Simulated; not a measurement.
# Gd2CCl2: parallel and opposed starts, part 2 of 2

Wanted: the moments of Gd2CCl2 and the energy of each order that was tried.

Plane-wave spin-polarised DFT; first run at PBEsol with U = 6 eV on Gd f; each input names its own settings.

So far, largest site moment (μB): step 2 (run 1 (ferro ++)) 6.95; step 3 (antiferromagnetic, start moments [7.0, -7.0, 0.0, 0.0, 0.0] μB …) 6.96.

In doubt: couplings from runs with rigid moments are approximate, which bears on exchange couplings and what follows from them.

**4. Start 3: antiferro q=(0,1/2,0) +−+−**

Level of this step: PBEsol with U = 6 eV on Gd f; plane-wave spin-polarised DFT, collinear, default PAW files, self-consistent single point.

Wavevectors q are in fractions of the reciprocal vectors of the first cell as typed.

The cell is doubled to 10 atoms to hold this order.

input.yaml reads:

```yaml
crystal:
  lattice:
    - [3.7633, 0.0, 0.0]
    - [-3.7633, 6.5182268042, 0.0]
    - [0.0, 0.0, 9.4593]
  atoms:
    - { symbol: Gd, position: [0.3333333333, 0.3333333334, 0.35475], spin: 7.0 }
    - { symbol: Gd, position: [0.3333333333, 0.8333333333, 0.35475], spin: -7.0 }
    - { symbol: Gd, position: [0.6666666667, 0.1666666666, 0.64525], spin: 7.0 }
    - { symbol: Gd, position: [0.6666666667, 0.6666666666, 0.64525], spin: -7.0 }
    - { symbol: C, position: [0.0, 0.0, 0.5] }
    - { symbol: C, position: [0.0, 0.5, 0.5] }
    - { symbol: Cl, position: [0.3333333333, 0.3333333334, 0.8343] }
    - { symbol: Cl, position: [0.3333333333, 0.8333333333, 0.8343] }
    - { symbol: Cl, position: [0.6666666667, 0.1666666666, 0.1657] }
    - { symbol: Cl, position: [0.6666666667, 0.6666666666, 0.1657] }
magnetization:
  spin_polarized: true
kpoints:
  mp_grid: { grid: [8, 4, 4] }
hamiltonian:
  xc: pbesol
  hubbard:
    sites: [{ species: Gd, l: f, u_eff: 6.0 }]
    projectors: ortho-atomic
scf:
  occupations: { method: fermi_dirac, width: 0.05 }
  lower_state_search: "off"
checkpoint:
  write: ground.run
  compress: false
  write_wavefunctions: false
  write_every: 100000
```

Command:

```sh
$ dft run input.yaml --threads 4 --pin off --max-ram 8192MiB --backend cpu --events-out ev --progress --plain --runs-dir out
```

Numbers of over 12 decimals in the logs are rounded to 6 here.

Output:

```text
[...]
Crystal: 10 atoms, lattice volume = 232.037 Å³
Basis set: ecut = 420 eV, 4523 PW (Γ)
Bands: 82, of which v1, the nominal top of the filled ones, is band 54 counted from 1 (53 counted from 0)
Symmetry: 4 space group operations
[...]
k-points: 46 of 128
[...]
Starting moments: Σ|m| = 28 μB on 4 of 10 sites
[...]
Free energy (F): -41662.473105 eV
[...]
Internal energy: -41662.472936 eV  (E = F + TS)
E sigma→0 (E₀):  -41662.473020 eV
Entropy (-TS):   -0.000169 eV (-0.017 meV/atom)
Fermi energy:    8.510070 eV
[...]
Occupation matrices written to <dir>
[key lines of the parts left out:]
SCF converged after 18 iterations
Magnetization: 0.0000 μB (54.0000 up, 54.0000 down)
```

Run time: 74 s. Hardware: 4 threads of Arm Neoverse V1, shared host; peak memory 1.9 GiB; 4.8 min of CPU time.

Site moment by atom:

| atom | site moment (μB) |
| --- | --- |
| Gd1 | 6.96 |
| Gd2 | -6.96 |
| Gd3 | 6.96 |
| Gd4 | -6.96 |
| C5 | 0.00 |
| C6 | 0.00 |
| Cl7 | -0.01 |
| Cl8 | 0.01 |
| Cl9 | -0.01 |
| Cl10 | 0.01 |

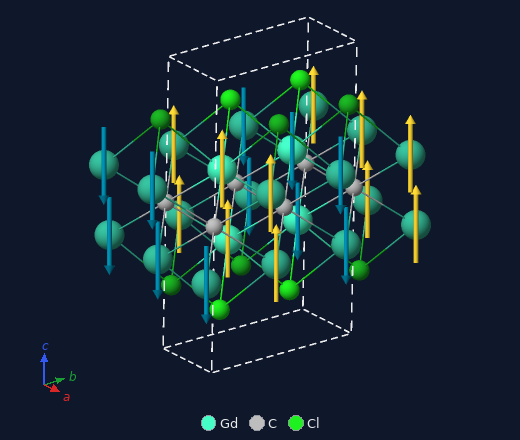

Site moment as arrows, the longest 6.96 μB. Up and down stand for the sign. Arrows give size and sign along the axis of quantisation, drawn up and down the page. The two directions have two colours. Some periodic images of atoms are drawn too.

The run ends antiferromagnetic, with moments up to 6.96 μB, 1.33 meV an atom below the first run in free energy.

**5. Start 4: antiferro q=(0,1/2,0) +−−+**

The density is converged from the given moments; the state reached depends on that start.

This order needs a doubled cell of 10 atoms.

Changes to input.yaml since step 4:

```diff
@@ -8,4 +8,4 @@
     - { symbol: Gd, position: [0.3333333333, 0.8333333333, 0.35475], spin: -7.0 }
-    - { symbol: Gd, position: [0.6666666667, 0.1666666666, 0.64525], spin: 7.0 }
-    - { symbol: Gd, position: [0.6666666667, 0.6666666666, 0.64525], spin: -7.0 }
+    - { symbol: Gd, position: [0.6666666667, 0.1666666666, 0.64525], spin: -7.0 }
+    - { symbol: Gd, position: [0.6666666667, 0.6666666666, 0.64525], spin: 7.0 }
     - { symbol: C, position: [0.0, 0.0, 0.5] }
```

Output:

```text
[...]
Crystal: 10 atoms, lattice volume = 232.037 Å³
Basis set: ecut = 420 eV, 4523 PW (Γ)
Bands: 82, of which v1, the nominal top of the filled ones, is band 54 counted from 1 (53 counted from 0)
Symmetry: 4 space group operations
[...]
k-points: 46 of 128
[...]
Starting moments: Σ|m| = 28 μB on 4 of 10 sites
[...]
Free energy (F): -41662.455680 eV
[...]
Internal energy: -41662.455356 eV  (E = F + TS)
E sigma→0 (E₀):  -41662.455518 eV
Entropy (-TS):   -0.000324 eV (-0.032 meV/atom)
Fermi energy:    8.530799 eV
[...]
Occupation matrices written to <dir>
[key lines of the parts left out:]
SCF converged after 19 iterations
Magnetization: 0.0000 μB (54.0000 up, 54.0000 down)
```

Run time: 71 s. Hardware: 4 threads; peak memory 1.9 GiB; 4.7 min of CPU time.

The run ends antiferromagnetic, with moments up to 6.95 μB, 0.411 meV an atom above the first run in free energy.

**6. Ranking**

Lowest of the starts tried; no proof of the ground state. The states reached:

```csv
typed order,final state,order kept,energy over the lowest (meV an atom),energy (meV a magnetic atom),largest moment (μB),net moment (μB a cell),atoms
"antiferro q=(0,1/2,0) +-+-",antiferromagnetic,yes,0,0,6.963,0,10
antiferro +-,antiferromagnetic,yes,0.653,1.634,6.961,0,5
ferro ++,ferromagnetic,yes,1.331,3.328,6.949,14,5
"antiferro q=(0,1/2,0) +--+",antiferromagnetic,yes,1.742,4.356,6.954,0,10
```

**7. Check by the couplings**

Couplings from a run on the lowest state (rigid moments), the nearest shells, then any above a tenth of the largest J:

```
 pair  distance (Å)  mean J (meV)  range within the shell (meV)
Gd–Gd          3.50       -0.0254                          0.29
Gd–Gd          3.76        -0.243                         0.078
Gd–Gd          5.14        -0.662                        0.0092
Gd–Gd          6.37      -0.00341                             0
Gd–Gd          6.52       -0.0222                             0
Gd–Gd          7.05       -3.1e-4                             0
Gd–Gd          7.53       -0.0278                             0
Gd–Gd          8.00       -4.8e-4                             0
```

With E = −Σ J e·e over ordered pairs, summed pair by pair out to 11.21 Å, the orders cost (meV a magnetic atom):

```csv
typed order,self-consistent,from the couplings
"antiferro q=(0,1/2,0) +-+-",0.0,0.0
antiferro +-,1.6,2.3
ferro ++,3.3,7.0
"antiferro q=(0,1/2,0) +--+",4.4,4.5
```

**8. What came out**

```json
{
  "lowest state found": "antiferromagnetic (typed antiferro q=(0,1/2,0) +−+−)",
  "largest site moment in that state": "6.96 μB",
  "net moment a cell in that state": "0 μB",
  "next state": "antiferromagnetic, 1.63 meV a magnetic atom higher"
}
```

**Reading.** Of the runs that finished, the antiferromagnetic state from the start «antiferro q=(0,1/2,0) +−+−» lies lowest, with moments up to 6.96 μB, 1.6 meV a magnetic atom below the next, another antiferromagnetic state. The two lowest states lie so close that the mesh, the functional or spin–orbit coupling could swap them. The moments on Gd change by no more than 1 % between the orders, so they keep their size. The couplings rank the orders otherwise than the self-consistent runs; why was not tested.

**Limits.** Only 4 distinct end states were reached, which is no proof of the ground state: further patterns and wavevectors are not in the ranking. The cell is a database entry; whether it is the phase that this substance takes at low temperature was not checked, so the results belong to this structure alone. The program's own search for lower states was off in the run that this rests on. The 4f shell is half filled, so it carries no orbital moment to first order.

[Logs and program files are shortened in this print: banners, set-up blocks, solver, clock and traceback lines can be left out without a mark of their own.]

[Logs are printed without paths, hosts, clocks, repeated set-up lines and the standing remarks that a program may print on its own settings, such as how far it seeks lower states.]

[Hosts, paths, dates, database ids (printed as entryN), source tags and the programs' standing remarks are cut or masked in the printed files.]

[Where a cell is said to come from a database of computed structures, the database is the Materials Project.]
